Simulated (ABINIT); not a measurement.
A series of runs on AlN (F-43m).

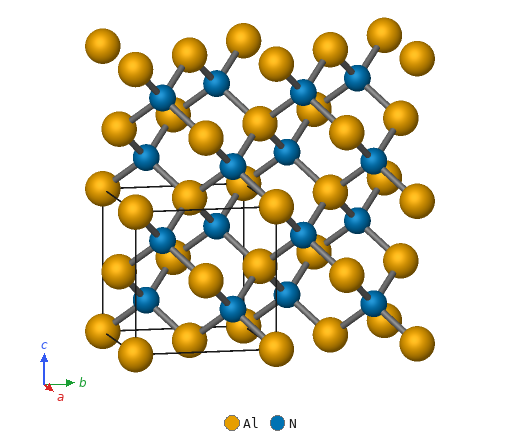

The structure (aluminium orange, nitrogen blue). Bonds to atoms that aren't drawn are left out. 1×2×2 conventional cells are drawn. Some periodic images of atoms are drawn too.

```xyz
2
Lattice="0.0000 2.1840 2.1840 2.1840 0.0000 2.1840 2.1840 2.1840 0.0000" Properties=species:S:1:pos:R:3 pbc="T T T"
Al    0.0000    0.0000    0.0000
N     3.2760    3.2760    3.2760
```

The cell and positions are those that the Materials Project relaxed with its own functionals (PBE, PBE+U or r2SCAN), kept fixed. This is not the form that AlN usually takes at ambient conditions.

G0W0 on PBE (6×6×6 mesh, Godby-Needs plasmon pole), bands and screening cutoff raised together. Program: ABINIT 10.8.3.

```
                             run  1000 / bands  G0W0 gap (eV)
532 bands, screening to 598.7 eV          1.88          4.689
368 bands, screening to 466.9 eV         2.717          4.671
249 bands, screening to 359.2 eV         4.016          4.640
108 bands, screening to 203.5 eV         9.259          4.519
 70 bands, screening to 149.7 eV         14.29          4.394
```

Fit the values against 1000 / bands by a straight line and predict the withheld run, 163 bands, screening to 269.4 eV (1000 / bands = 6.135). How good is the prediction?

Least squares: the means are x = 6.432 and y = 4.583 eV; Σ(x − x̄)(y − ȳ) = -2.612 and Σ(x − x̄)² = 110, so the slope is -0.02374.

G0W0: 4.735 −0.0237 x eV, with an r.m.s. residual of 0.002 eV. It predicts 4.590 eV; the run gave 4.581 eV, a miss of −0.009 eV, 3 % of the range of the series. The prediction is good.

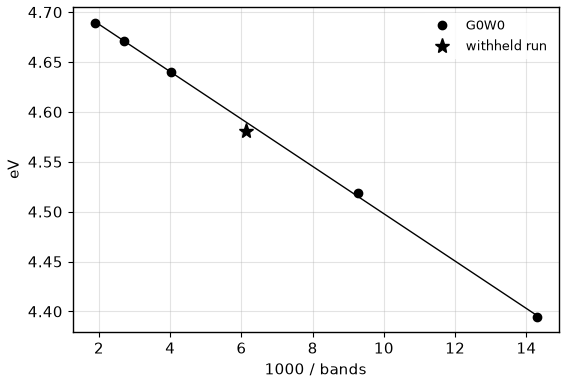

The fit and the withheld run.

The intercept estimates the gap at the basis limit on this mesh.

Limits: not at the basis limit.

Wall times in the study that this comes from, which may hold more runs than are used here (ABINIT, PBE, AlN, 2 atoms, cutoff 36 Ha), all on 8 MPI ranks of Arm Neoverse V2, shared host:

| run | k-mesh | bands | screening cutoff | frequencies | wall time |
| --- | --- | --- | --- | --- | --- |
| SCF | 8×8×8 | – | – | – | 2.7 s |
| states at fixed density | 6×6×6 | 540 | – | – | 7.7 s |
| screening | 6×6×6 | 70 | 5.5 Ha | plasmon pole | 11 s |
| G0W0 self-energy | 6×6×6 | 70 | 5.5 Ha | plasmon pole | 3 s |
| screening | 6×6×6 | 108 | 7.5 Ha | plasmon pole | 19 s |
| G0W0 self-energy | 6×6×6 | 108 | 7.5 Ha | plasmon pole | 6.3 s |
| screening | 6×6×6 | 163 | 9.9 Ha | plasmon pole | 32 s |
| G0W0 self-energy | 6×6×6 | 163 | 9.9 Ha | plasmon pole | 12 s |
| screening | 6×6×6 | 249 | 13.2 Ha | plasmon pole | 69 s |
| G0W0 self-energy | 6×6×6 | 249 | 13.2 Ha | plasmon pole | 50 s |
| screening | 6×6×6 | 368 | 17.2 Ha | plasmon pole | 4.2 min |
| G0W0 self-energy | 6×6×6 | 368 | 17.2 Ha | plasmon pole | 3 min |
| screening | 6×6×6 | 532 | 22 Ha | plasmon pole | 8.1 min |
| G0W0 self-energy | 6×6×6 | 532 | 22 Ha | plasmon pole | 7.5 min |

Each time is that of one step. Some steps read the files of earlier runs, which need not all be listed here.

[Paths, hosts, dates, memory and timing lines, banners, echoed tables and standing remarks are left out of the program output.]

[Logs are printed without paths, hosts, clocks, repeated set-up lines and the standing remarks that a program may print on its own settings, such as how far it seeks lower states.]

[Runs of the session that timed out or met a known fault of the program may be left out.]

[Hosts, paths, dates, database ids (printed as entryN), source tags and the programs' standing remarks are cut or masked in the printed files.]

[G0W0 gaps are taken among the corrected bands and points alone; a level outside them can change the order at an edge.]

[Where the unnamed code stands beside ABINIT at settings called matched, ABINIT's density can come from a denser mesh and the files from another edition; pairs whose starting gaps differed by over 0.03 eV were left out, so agreement reads better than it is.]
